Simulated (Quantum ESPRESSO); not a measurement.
Below: the infrared spectrum of MgS (Niningerite), space group Fm-3m.

Computed with Quantum ESPRESSO 7.5: DFT LDA, scalar-relativistic, plane waves, PseudoDojo norm-conserving pseudopotentials. Run with cutoff 84 Ry, 8×8×8 k-mesh, fixed occupations, acoustic sum rule “simple”.

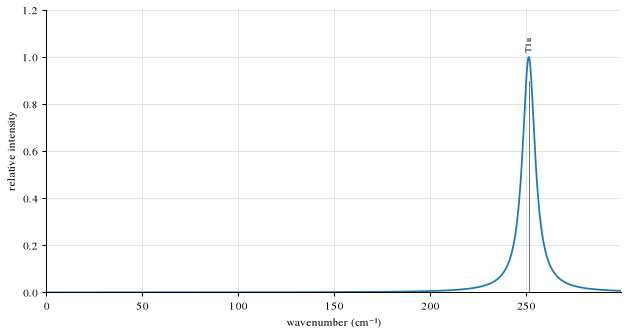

The infrared spectrum, broadened with Lorentzians of width 8 cm⁻¹; bars mark the lines.

**Question.** What does this show?

The strongest infrared line lies at 251 cm⁻¹ (T1u). 2 atoms give 3 optical modes at Γ; symmetry groups them and decides which can show, and 1 distinct line is stronger than 1 % of the strongest. The crystal has an inversion centre, so only odd (u) modes absorb infrared light.

Degenerate modes summed, no LO-TO term. Infrared lines, with heights relative to the strongest:

```
position (cm⁻¹)  lines merged  label  IR intensity, relative
            251             3    T1u                     100
```

Measured cost of this study's runs, whether or not they are used above (LDA, MgS, 2 atoms, k-mesh 8×8×8, cutoff 84 Ry), on shared hosts:

| program | run | q-mesh | hardware | wall time |
| --- | --- | --- | --- | --- |
| Quantum ESPRESSO's pw.x | SCF | – | 4 MPI ranks of Intel Xeon Platinum 8559C (Emerald Rapids) | 5.4 s |
| Quantum ESPRESSO's ph.x | phonons by linear response | 4×4×4 | 4 MPI ranks of Intel Xeon Platinum 8559C (Emerald Rapids) | 27 min |
| Quantum ESPRESSO's dynmat.x | zone-centre modes, IR and Raman | – | 1 thread of Intel Xeon Platinum 8559C (Emerald Rapids) | 0.68 s |

Each time is that of one step. Some steps read the files of earlier runs, which need not all be listed here.

[Host names and launcher messages were left out of these logs when they were recorded.]

[Logs are printed without paths, hosts, clocks, repeated set-up lines and the standing remarks that a program may print on its own settings, such as how far it seeks lower states.]

[Hosts, paths, dates, database ids (printed as entryN), source tags and the programs' standing remarks are cut or masked in the printed files.]
